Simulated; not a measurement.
# The substitutional impurity K_Al in Al2O3 (R-3c) at charge 0

One charge state (0) of a substitutional impurity in Al2O3 (R-3c), run in a cell of 80 host atoms with 1 Al taken out and 1 K put in.

Program: an electronic-structure code. Level of theory: plane-wave PAW DFT, PBEsol; relaxation and single points of a defect supercell. Results are calculated unless marked as measured.

## (1) Set-up

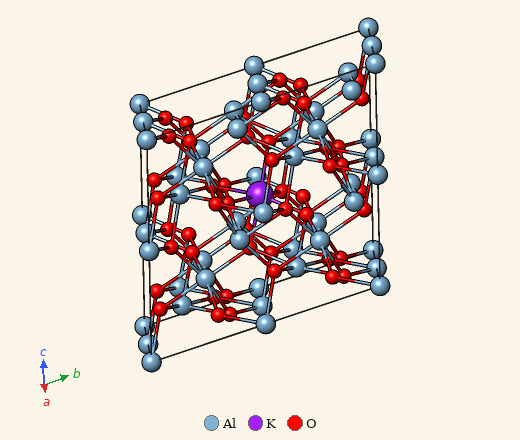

The cell as given, slightly off an axis (aluminium light blue, potassium purple, oxygen red). Bonds to atoms that aren't drawn are left out. Some periodic images of atoms are drawn too.

The cell holds 80 atoms: 31 Al, 1 K and 48 O. Cell: a = 10.278 Å, b = 10.278 Å, c = 10.278 Å, α = 55.3°, β = 55.3°, γ = 55.3°. It derives from Al2O3 (space group R-3c). Nearest the centre at fractional (0.426, 0.426, 0.426): K2 at 0.00 Å, O49 at 1.86 Å, O20 at 1.86 Å, O26 at 1.86 Å, O47 at 1.97 Å, O25 at 1.97 Å, O18 at 1.97 Å, Al1 at 2.66 Å.

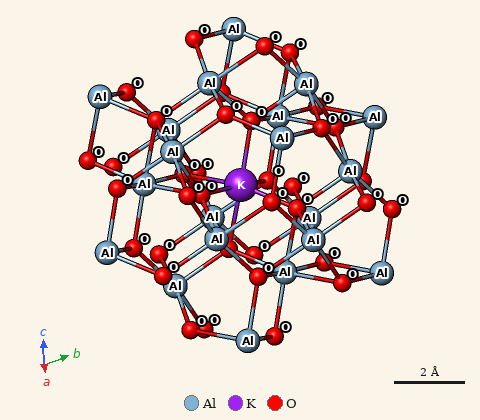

The atoms within 5 Å of the centre.

Structure file:

```xyz
80
Lattice="4.7733 2.7559 8.6752 -4.7733 2.7559 8.6752 0.0000 -5.5117 8.6752" Properties=species:S:1:pos:R:3 pbc="T T T"
Al    0.0000    0.0000    8.4317
K     0.0000    0.0000   11.0876
Al    0.0000    0.0000    1.9253
Al    0.0000    0.0000    4.5811
O     0.9268   -1.3779    5.4220
O     1.6567    0.1137    7.5908
O    -1.6567   -0.1137    5.4220
O     0.7299    1.4916    5.4220
O    -0.7299   -1.4916    7.5908
O    -0.9268    1.3779    7.5908
Al    0.0000   -2.7559   12.7694
Al    0.0000   -2.7559   15.4252
Al    0.0000   -2.7559    6.2629
Al    0.0000   -2.7559    8.9188
O     0.9268   -4.1338    9.7597
O     1.6567   -2.6422   11.9285
O    -1.6567   -2.8696    9.7597
O     0.7299   -1.2642    9.7597
O    -0.7299   -4.2475   11.9285
O    -0.9268   -1.3779   11.9285
Al   -2.3867    1.3779   12.7694
Al   -2.3867    1.3779   15.4252
Al   -2.3867    1.3779    6.2629
Al   -2.3867    1.3779    8.9188
O    -1.4598    0.0000    9.7597
O    -0.7299    1.4916   11.9285
O    -4.0434    1.2642    9.7597
O    -1.6567    2.8696    9.7597
O    -3.1166   -0.1137   11.9285
O    -3.3135    2.7559   11.9285
Al   -2.3867   -1.3779   17.1070
Al   -2.3867   -1.3779   19.7628
Al   -2.3867   -1.3779   10.6005
Al   -2.3867   -1.3779   13.2564
O    -1.4598   -2.7559   14.0973
O    -0.7299   -1.2642   16.2661
O    -4.0434   -1.4916   14.0973
O    -1.6567    0.1137   14.0973
O    -3.1166   -2.8696   16.2661
O    -3.3135    0.0000   16.2661
Al    2.3867    1.3779   12.7694
Al    2.3867    1.3779   15.4252
Al    2.3867    1.3779    6.2629
Al    2.3867    1.3779    8.9188
O     3.3135    0.0000    9.7597
O     4.0434    1.4916   11.9285
O     0.7299    1.2642    9.7597
O     3.1166    2.8696    9.7597
O     1.6567   -0.1137   11.9285
O     1.4598    2.7559   11.9285
Al    2.3867   -1.3779   17.1070
Al    2.3867   -1.3779   19.7628
Al    2.3867   -1.3779   10.6005
Al    2.3867   -1.3779   13.2564
O     3.3135   -2.7559   14.0973
O     4.0434   -1.2642   16.2661
O     0.7299   -1.4916   14.0973
O     3.1166    0.1137   14.0973
O     1.6567   -2.8696   16.2661
O     1.4598    0.0000   16.2661
Al    0.0000    2.7559   17.1070
Al    0.0000    2.7559   19.7628
Al    0.0000    2.7559   10.6005
Al    0.0000    2.7559   13.2564
O     0.9268    1.3779   14.0973
O     1.6567    2.8696   16.2661
O    -1.6567    2.6422   14.0973
O     0.7299    4.2475   14.0973
O    -0.7299    1.2642   16.2661
O    -0.9268    4.1338   16.2661
Al    0.0000    0.0000   21.4446
Al    0.0000    0.0000   24.1004
Al    0.0000    0.0000   14.9382
Al    0.0000    0.0000   17.5940
O     0.9268   -1.3779   18.4349
O     1.6567    0.1137   20.6037
O    -1.6567   -0.1137   18.4349
O     0.7299    1.4916   18.4349
O    -0.7299   -1.4916   20.6037
O    -0.9268    1.3779   20.6037
```

Known beforehand: the electronic dielectric constant, (3.29, 3.29, 3.26), and the static one, (9.66, 9.66, 11.75), from a response run on this crystal (DFPT, PBEsol) at that run's own cell.

The cell's shortest repeat is 9.5 Å.

## (2) Relaxing the atoms, PBEsol

Each atom starts 0.05 Å or so off its site in a random direction: a symmetric start keeps its symmetry, and would miss off-centre moves and Jahn–Teller distortions. Forces are taken at one point at (¼, ¼, ¼).

q0.relax/input.yaml

```yaml
crystal:
  lattice:
    - [2.38665266, 1.37793456, 4.33762254]
    - [-2.38665266, 1.37793456, 4.33762254]
    - [0.0, -2.75586912, 4.33762254]
  atoms:
    - { symbol: Al, position: [0.6479532, 0.6479532, 0.6479532] }
    - { symbol: Al, position: [0.8520468, 0.8520468, 0.8520468] }
    - { symbol: Al, position: [0.1479532, 0.1479532, 0.1479532] }
    - { symbol: Al, position: [0.3520468, 0.3520468, 0.3520468] }
    - { symbol: O, position: [0.44416831, 0.05583169, 0.75] }
    - { symbol: O, position: [0.94416831, 0.25, 0.55583169] }
    - { symbol: O, position: [0.05583169, 0.75, 0.44416831] }
    - { symbol: O, position: [0.75, 0.44416831, 0.05583169] }
    - { symbol: O, position: [0.25, 0.55583169, 0.94416831] }
    - { symbol: O, position: [0.55583169, 0.94416831, 0.25] }
  supercell: [2, 2, 2]
  defects: [{ substitution: { at: 1, symbol: K } }]
basis:
  ecutwfc: 420
  xc_grid: 2
hamiltonian:
  xc: pbesol
  pseudopotentials: { kind: paw, paw: { folder: soft_1 }, xc_functional: pbe }
kpoints:
  mp_grid: { grid: [1, 1, 1], shift: [0.25, 0.25, 0.25] }
scf:
  occupations: { method: fixed }
  max_iter: 60
output:
  forces: true
  charged_corrections: { epsilon: [3.29, 3.29, 3.26], static_epsilon: [9.66, 9.66, 11.75] }
relax:
  f_tol: 0.02
  max_steps: 80
  random_displacement: { amplitude: 0.05, seed: 8385 }
checkpoint:
  write: "../q0.relax.run"
  compress: false
  write_wavefunctions: true
  write_every: 100000
```

On the command line:

```bash
> dft run input.yaml --threads 4 --pin off --max-ram 7536MiB --backend cpu --events-out ev --progress --plain --runs-dir out
```

Numbers of over 12 decimals in the logs are rounded to 6 here.

What it wrote:

```text
[... repeated set-up lines and file paths are left out, and long positions are rounded to six places ...]
Engine: dft, aarch64-unknown-linux-gnu
Pseudopotentials: kind: paw
Pseudopotential: Al, paw, valence charge 3, recommended cutoff 420 eV (normal), soft_1/Al.paw
Pseudopotential: K, paw, valence charge 9, recommended cutoff 420 eV (normal), soft_1/K.paw
Pseudopotential: O, paw, valence charge 6, recommended cutoff 420 eV (normal), soft_1/O.paw
Functional definition: PBEsol
  exchange = pbesol_x
  correlation = pbesol_c
Crystal: 80 atoms, lattice volume = 684.717 Å³
Basis set: ecut = 420 eV, 13355 PW (Γ), exchange–correlation on 144×144×144 points (8 copies of the dense FFT grid, shifted against one another)
Bands: 275, of which v1, the nominal top of the filled ones, is band 195 counted from 1 (194 counted from 0)
Symmetry: 1 space group operations
k-points: 1
Non-local potential: Al, projectors of the file, l = 0: 2, l = 1: 2, l = 2: 1
Non-local potential: K, projectors of the file, l = 0: 3, l = 1: 2, l = 2: 2
Non-local potential: O, projectors of the file, l = 0: 2, l = 1: 2, l = 2: 1
PAW form: soft (Blöchl's): semilocal exchange-correlation on the pseudo side does not see the compensation charge
PAW frozen core: Al, regenerated for the run's functional, and the local potential with it (the file was generated under x = pbe(κ = 0.804, μ = 0.219515), c = pbe(β = 0.066725))
PAW frozen core: K, regenerated for the run's functional, and the local potential with it (the file was generated under x = pbe(κ = 0.804, μ = 0.219515), c = pbe(β = 0.066725))
PAW frozen core: O, regenerated for the run's functional, and the local potential with it (the file was generated under x = pbe(κ = 0.804, μ = 0.219515), c = pbe(β = 0.066725))
PAW one-centre angular grid: Al, 110 points (default); XC on 64 Gauss nodes
PAW one-centre angular grid: K, 110 points (default); XC on 64 Gauss nodes
PAW one-centre angular grid: O, 110 points (default); XC on 64 Gauss nodes
Initial density: superposition of atomic densities (chi_scale 0.1, normalization cell, long waves kept (reshape's long-wave potential 0.22 eV rms))
Initial wavefunctions: pseudopotential atomic-orbital guess
Functional: x = pbesol(κ = 0.804, μ = 0.123457), c = pbesol(β = 0.046)
SCF iter   1: F=—  HF=-44834.853921 eV  |F-HF|=—  |Δ(HF+E_count)|=         —  Δρ=1.20e-1  dr2=1.23e2  ethr=3.10e-3  ⟨swp⟩=5.0  Hψ=1127  notcnv=0  defer=78
preconditioner: auto → Resta (q_TF=auto, 2.484 Å⁻¹)  ε∞=3.3  [insulator: Δε(μ)=0.111 eV  Ē_g=18.248 eV  n_scr=174 (ndim 8)  ℏωp=28.0 eV  f_vac=0.000  ε∞_Penn≈3.3]
SCF iter   2: F=—  HF=-44806.203165 eV  |F-HF|=—  |Δ(HF+E_count)|=    2.87e1  Δρ=5.43e-2  dr2=1.43e1  ethr=3.10e-3  ⟨swp⟩=3.0  Hψ=487  notcnv=0  defer=78
SCF iter   3: F=—  HF=-44805.197612 eV  |F-HF|=—  |Δ(HF+E_count)|=    1.01e0  Δρ=4.69e-2  dr2=1.33e1  ethr=3.10e-3  ⟨swp⟩=2.0  Hψ=479  notcnv=0  defer=78
SCF iter   4: F=—  HF=-44804.314408 eV  |F-HF|=—  |Δ(HF+E_count)|=   8.83e-1  Δρ=3.84e-2  dr2=9.53e0  ethr=3.10e-3  ⟨swp⟩=2.0  Hψ=431  notcnv=0  defer=78
SCF iter   5: F=—  HF=-44804.492490 eV  |F-HF|=—  |Δ(HF+E_count)|=   1.78e-1  Δρ=3.93e-2  dr2=1.02e1  ethr=2.44e-3  ⟨swp⟩=2.0  Hψ=394  notcnv=0  defer=78
SCF iter   6: F=—  HF=-44803.018484 eV  |F-HF|=—  |Δ(HF+E_count)|=    1.47e0  Δρ=1.46e-2  dr2=1.30e0  ethr=2.44e-3  ⟨swp⟩=2.0  Hψ=286  notcnv=0  defer=78
SCF iter   7: F=—  HF=-44803.578307 eV  |F-HF|=—  |Δ(HF+E_count)|=   5.60e-1  Δρ=2.86e-2  dr2=5.59e0  ethr=3.33e-4  ⟨swp⟩=3.0  Hψ=398  notcnv=0  defer=78  recentre
SCF iter   8: F=—  HF=-44803.043430 eV  |F-HF|=—  |Δ(HF+E_count)|=   5.35e-1  Δρ=2.06e-2  dr2=3.09e0  ethr=3.33e-4  ⟨swp⟩=2.0  Hψ=287  notcnv=0  defer=78
SCF iter   9: F=—  HF=-44803.042692 eV  |F-HF|=—  |Δ(HF+E_count)|=   7.38e-4  Δρ=2.43e-2  dr2=4.27e0  ethr=3.33e-4  ⟨swp⟩=2.0  Hψ=200  notcnv=0  defer=76
SCF iter  10: F=—  HF=-44803.174197 eV  |F-HF|=—  |Δ(HF+E_count)|=   1.32e-1  Δρ=2.46e-2  dr2=4.41e0  ethr=3.33e-4  ⟨swp⟩=2.0  Hψ=200  notcnv=0  defer=78
SCF iter  11: F=—  HF=-44803.093834 eV  |F-HF|=—  |Δ(HF+E_count)|=   8.04e-2  Δρ=2.24e-2  dr2=3.65e0  ethr=3.33e-4  ⟨swp⟩=2.0  Hψ=200  notcnv=0  defer=77
SCF iter  12: F=—  HF=-44802.966502 eV  |F-HF|=—  |Δ(HF+E_count)|=   1.27e-1  Δρ=4.08e-3  dr2=9.37e-2  ethr=3.33e-4  ⟨swp⟩=2.0  Hψ=200  notcnv=0  defer=76
SCF iter  13: F=—  HF=-44802.963242 eV  |F-HF|=—  |Δ(HF+E_count)|=   3.26e-3  Δρ=2.01e-3  dr2=2.20e-2  ethr=2.40e-5  ⟨swp⟩=2.0  Hψ=201  notcnv=0  defer=78
SCF iter  14: F=—  HF=-44802.966574 eV  |F-HF|=—  |Δ(HF+E_count)|=   3.33e-3  Δρ=7.01e-3  dr2=3.33e-1  ethr=5.65e-6  ⟨swp⟩=2.0  Hψ=395  notcnv=0  defer=78  recentre
SCF iter  15: F=—  HF=-44802.962438 eV  |F-HF|=—  |Δ(HF+E_count)|=   4.14e-3  Δρ=1.70e-3  dr2=2.07e-2  ethr=5.65e-6  ⟨swp⟩=2.0  Hψ=200  notcnv=0  defer=77
SCF iter  16: F=—  HF=-44802.962189 eV  |F-HF|=—  |Δ(HF+E_count)|=   2.49e-4  Δρ=6.14e-4  dr2=1.69e-3  ethr=5.31e-6  ⟨swp⟩=1.0  Hψ=199  notcnv=0  defer=76
SCF iter  17: F=—  HF=-44802.962620 eV  |F-HF|=—  |Δ(HF+E_count)|=   4.31e-4  Δρ=4.90e-4  dr2=1.22e-3  ethr=4.33e-7  ⟨swp⟩=1.0  Hψ=275  notcnv=0  defer=77
SCF iter  18: F=—  HF=-44802.962605 eV  |F-HF|=—  |Δ(HF+E_count)|=   1.51e-5  Δρ=5.29e-4  dr2=1.79e-3  ethr=3.12e-7  ⟨swp⟩=1.0  Hψ=199  notcnv=0  defer=77
SCF iter  19: F=—  HF=-44802.962581 eV  |F-HF|=—  |Δ(HF+E_count)|=   2.44e-5  Δρ=1.63e-4  dr2=1.94e-4  ethr=3.12e-7  ⟨swp⟩=1.0  Hψ=199  notcnv=0  defer=77
SCF iter  20: F=-44802.962578 eV  HF=-44802.962578 eV  |F-HF|=4.84e-7  |Δ(HF+E_count)|=   2.24e-6  Δρ=1.37e-5  dr2=8.47e-7  ethr=2.56e-9  ⟨swp⟩=3.0  Hψ=672  notcnv=0
SCF 1 converged in 20 iterations: F = -44802.962578 eV  dr2 = 8.47e-7
  greatest PAW one-centre occupation: 0.993 electrons in one spin orbital (limit 2), on the K atom at site 1 (counted from 0), in its partial waves of l = 0
relax step   1: F+E_penalty+E_count = -44802.96257793 eV  Δ(F+E_penalty+E_count) = +0.000e0 eV  max|allowed force component| = 8.044e0 eV/Å  Δτ_max = 0.0000 Å  (20 SCF iters, dr2 threshold 1.00e-5 eV, accepted)
[... the SCF cycles and remarks between the steps are left out from here to the last step ...]
relax step   2: F+E_penalty+E_count = -44808.34303289 eV  Δ(F+E_penalty+E_count) = -5.380e0 eV  max|allowed force component| = 3.980e0 eV/Å  Δτ_max = 0.1836 Å  (16 SCF iters, dr2 threshold 1.00e-4 eV, accepted)
relax step   3: F+E_penalty+E_count = -44810.66291850 eV  Δ(F+E_penalty+E_count) = -2.320e0 eV  max|allowed force component| = 1.033e0 eV/Å  Δτ_max = 0.1985 Å  (15 SCF iters, dr2 threshold 1.00e-4 eV, accepted)
relax step   4: F+E_penalty+E_count = -44811.12328220 eV  Δ(F+E_penalty+E_count) = -4.604e-1 eV  max|allowed force component| = 6.601e-1 eV/Å  Δτ_max = 0.2000 Å  (14 SCF iters, dr2 threshold 7.20e-5 eV, accepted)
relax step   5: F+E_penalty+E_count = -44811.18763570 eV  Δ(F+E_penalty+E_count) = -6.435e-2 eV  max|allowed force component| = 4.564e-1 eV/Å  Δτ_max = 0.0724 Å  (16 SCF iters, dr2 threshold 2.94e-5 eV, accepted)
relax step   6: F+E_penalty+E_count = -44811.24372829 eV  Δ(F+E_penalty+E_count) = -5.609e-2 eV  max|allowed force component| = 1.427e-1 eV/Å  Δτ_max = 0.0424 Å  (13 SCF iters, dr2 threshold 8.50e-5 eV, accepted)
relax step   7: F+E_penalty+E_count = -44811.25159465 eV  Δ(F+E_penalty+E_count) = -7.866e-3 eV  max|allowed force component| = 2.326e-2 eV/Å  Δτ_max = 0.0127 Å  (16 SCF iters, dr2 threshold 1.99e-6 eV, accepted)
SCF iter   1: F=—  HF=-44811.251506 eV  |F-HF|=—  |Δ(HF+E_count)|=         —  Δρ=5.61e-4  dr2=2.73e-3  ethr=9.19e-5  ⟨swp⟩=3.0  Hψ=342  notcnv=0  defer=77
SCF iter   2: F=—  HF=-44811.262921 eV  |F-HF|=—  |Δ(HF+E_count)|=   1.14e-2  Δρ=9.78e-3  dr2=8.62e-1  ethr=7.00e-7  ⟨swp⟩=2.0  Hψ=391  notcnv=0  defer=76
SCF iter   3: F=—  HF=-44811.251536 eV  |F-HF|=—  |Δ(HF+E_count)|=   1.14e-2  Δρ=8.96e-4  dr2=7.22e-3  ethr=7.00e-7  ⟨swp⟩=2.0  Hψ=392  notcnv=0  defer=76
SCF iter   4: F=—  HF=-44811.253398 eV  |F-HF|=—  |Δ(HF+E_count)|=   1.86e-3  Δρ=4.37e-3  dr2=1.71e-1  ethr=7.00e-7  ⟨swp⟩=2.0  Hψ=206  notcnv=0  defer=76  recentre
SCF iter   5: F=—  HF=-44811.251442 eV  |F-HF|=—  |Δ(HF+E_count)|=   1.96e-3  Δρ=1.58e-4  dr2=2.13e-4  ethr=7.00e-7  ⟨swp⟩=2.0  Hψ=206  notcnv=0  defer=76
SCF iter   6: F=—  HF=-44811.251418 eV  |F-HF|=—  |Δ(HF+E_count)|=   2.43e-5  Δρ=7.32e-5  dr2=4.50e-5  ethr=5.46e-8  ⟨swp⟩=1.0  Hψ=199  notcnv=0  defer=76
SCF iter   7: F=—  HF=-44811.251901 eV  |F-HF|=—  |Δ(HF+E_count)|=   4.83e-4  Δρ=3.02e-5  dr2=6.29e-6  ethr=1.15e-8  ⟨swp⟩=1.0  Hψ=199  notcnv=0  defer=76
SCF iter   8: F=—  HF=-44811.251900 eV  |F-HF|=—  |Δ(HF+E_count)|=   2.96e-7  Δρ=3.32e-5  dr2=9.94e-6  ethr=1.61e-9  ⟨swp⟩=2.0  Hψ=329  notcnv=0  defer=76
SCF iter   9: F=—  HF=-44811.251900 eV  |F-HF|=—  |Δ(HF+E_count)|=   1.18e-7  Δρ=1.24e-5  dr2=1.43e-6  ethr=1.61e-9  ⟨swp⟩=1.0  Hψ=199  notcnv=0  defer=76
SCF iter  10: F=-44811.251900 eV  HF=-44811.251900 eV  |F-HF|=4.56e-8  |Δ(HF+E_count)|=   2.31e-8  Δρ=2.88e-6  dr2=5.93e-8  ethr=2.56e-11  ⟨swp⟩=3.0  Hψ=689  notcnv=0
SCF 8 converged in 10 iterations: F = -44811.251900 eV  dr2 = 5.93e-8
relax step   8: F+E_penalty+E_count = -44811.25190010 eV  Δ(F+E_penalty+E_count) = -3.055e-4 eV  max|allowed force component| = 6.880e-3 eV/Å  Δτ_max = 0.0037 Å  (10 SCF iters, accepted)
NSCF: frozen V_eff on 1 k-points
the band table was solved once a step of the walk had ended and its energy, with any forces and stress, was formed, with the checks that follow a solve (1422 applications of the Hamiltonian). They found nothing against the state; [...]
SCF converged after 10 iterations
Free energy (F): -44811.251900 eV
Harris-Foulkes:  -44811.251900 eV  (|F-HF|=4.56e-8)
Internal energy: -44811.251900 eV  (E = F + TS)
E sigma→0 (E₀):  -44811.251900 eV
Fermi energy:    8.071414 eV
--- Per-component energies (eV) ---
  E_band       = 431.905473
  E_kinetic    = 9338.905335
  E_local      = -15973.385048  (includes V_loc(G=0)·N_el)
  E_nonlocal   = 2839.031120
  E_hartree    = 6017.505912
  E_xc         = -4779.405760
  E_vxc        = -5553.093706  (∫ρ·V_xc dr)
  E_paw        = -22486.591210  (= ΣΔE_a)
  E_vpaw       = -2254.601702  (= ΣTr[D̂ρ^β])
  E_aug_tail   = 0.037954  (compensation charges beyond the density's cutoff)
  E_ewald      = -19769.745221
  E_core_change = 2.395016  (= ΣΔE_core)
  E_smearing   = -0.000000  (= −TS)
  E_closure    = -0.000000  (closes the sum)
  Σ components = -44811.251900   (vs F -44811.251900, Δ=0.00e0)
--- Forces (eV/Å), atoms counted from 1 ---
  atom   1  Al     0.00119168    -0.00049122    -0.00437251
  atom   2  K      0.00066822     0.00184786     0.00585432
  [... 15 atoms left out ...]
  atom  18  O      0.00144884    -0.00220346    -0.00230861
  [... 1 atom left out ...]
  atom  20  O      0.00209816     0.00410485    -0.00111392
  [... 4 atoms left out ...]
  atom  25  O     -0.00340360    -0.00003792    -0.00028173
  atom  26  O     -0.00134599    -0.00688114    -0.00313111
  [... 20 atoms left out ...]
  atom  47  O      0.00041905     0.00402472    -0.00096110
  [... 1 atom left out ...]
  atom  49  O     -0.00101447    -0.00104871    -0.00237633
  [... 3 atoms left out ...]
  atom  53  Al     0.00196668    -0.00166356    -0.00272270
  [... 9 atoms left out ...]
  atom  63  Al    -0.00010523     0.00305738    -0.00047480
  [... 17 atoms left out ...]
  max |Σ_I F_I| component: 1.28e-4 eV/Å
--- Band table (eV) ---
  k-point 0: bands = ["-18.4068", "-11.5256", "-11.0101", "-10.7084", [... 267 left out ...] "20.5321", "20.6130", "20.6825", "20.7113"]
--- Relaxed structure (8 steps of the walk, 8 accepted, 0 SCFs on fresh bases) ---
  F+E_penalty+E_count = -44811.25190010 eV   max|allowed force component| = 6.880e-3 eV/Å
  atoms:
    - { symbol: Al, position: [0.328800, 0.328427, 0.328949] }
    - { symbol: K, position: [0.444049, 0.443981, 0.444494] }
    [... 15 atoms left out ...]
    - { symbol: O, position: [0.376717, 0.205468, 0.531036] }
    [... 1 atom left out ...]
    - { symbol: O, position: [0.230074, 0.475879, 0.672795] }
    [... 4 atoms left out ...]
    - { symbol: O, position: [0.205805, 0.530510, 0.376867] }
    - { symbol: O, position: [0.476388, 0.672111, 0.230296] }
    [... 20 atoms left out ...]
    - { symbol: O, position: [0.530887, 0.376328, 0.206032] }
    [... 1 atom left out ...]
    - { symbol: O, position: [0.672447, 0.229947, 0.476359] }
    [... 3 atoms left out ...]
    - { symbol: Al, position: [0.573207, 0.070835, 0.572581] }
    [... 9 atoms left out ...]
    - { symbol: Al, position: [0.572485, 0.572793, 0.071314] }
    [... 17 atoms left out ...]
```

It took 1.8 min on 4 threads of Arm Neoverse V1, shared host; peak memory 1.4 GiB.

Relaxation path:

```tsv
step	energy less that of the first step (eV)	largest force component (eV/Å)
1	0.0000	8.0439
2	-5.3805	3.9805
3	-7.7003	1.0333
4	-8.1607	0.6601
5	-8.2251	0.4564
6	-8.2812	0.1427
7	-8.2890	0.0233
8	-8.2893	0.0069
```

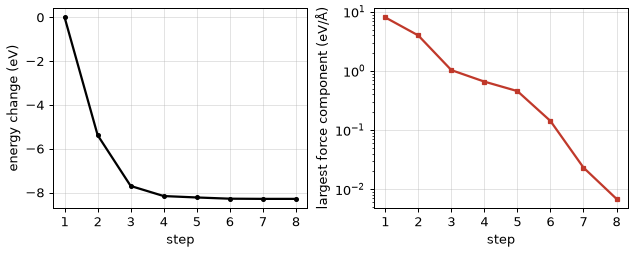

Energy and largest force along the relaxation.

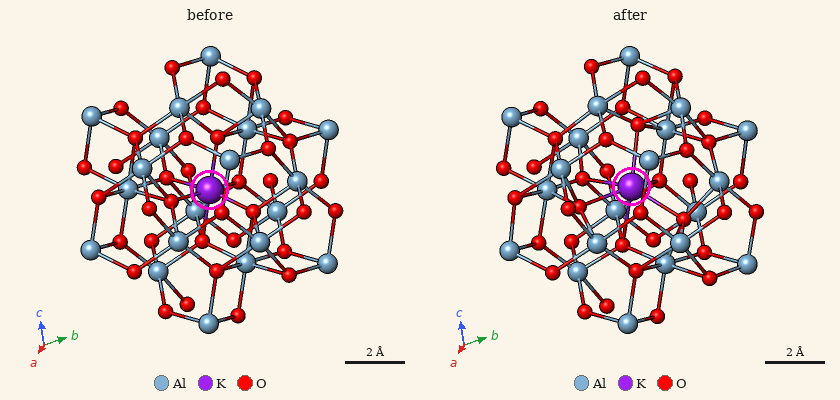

Before and after: the atoms that start within 5 Å of the centre. K2, which moves most, is ringed if it is among them.

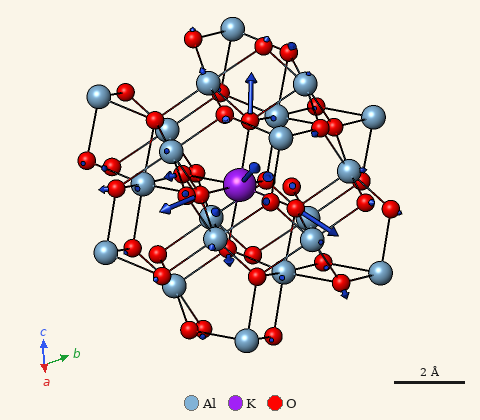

Displacements in the relaxation from the typed sites near the centre, exaggerated, the mean shift taken out; the longest in the cell stands for 0.47 Å.

The atoms that moved most (Å, from the sites as typed, ahead of the random displacement, the mean shift of all atoms taken out):

```tsv
atom	dx	dy	dz	length
K2	-0.002	-0.001	0.471	0.471
O20	-0.248	-0.383	0.031	0.458
O26	-0.206	0.406	0.032	0.456
O49	0.454	-0.023	0.031	0.455
O25	-0.092	-0.046	-0.104	0.146
O18	0.086	-0.056	-0.103	0.146
O47	0.006	0.102	-0.103	0.145
Al1	0.000	0.000	0.122	0.122
```

The largest force component ends at 0.0069 eV/Å, within the tolerance of 0.02 eV/Å. The energy fell by 8.29 eV, counted from the randomly displaced start.

Neighbours of K2 at the end:

```tsv
atom	distance (Å)
O20	2.153
O26	2.154
O49	2.154
O25	2.455
O18	2.455
O47	2.456
Al33	2.941
Al53	2.943
Al63	2.943
O38	2.954
O57	2.955
O65	2.956
```

[end of part 1 of 2]

[Logs are printed without paths, hosts, clocks, repeated set-up lines and the standing remarks that a program may print on its own settings, such as how far it seeks lower states.]

[Hosts, paths, dates, database ids (printed as entryN), source tags and the programs' standing remarks are cut or masked in the printed files.]

[A defect's name tells the site on which it was built; relaxed atoms can leave that site.]

[For some hosts the program warned that the k-mesh of the response run may be too coarse for force constants and the static dielectric constant; such warnings are not shown here.]
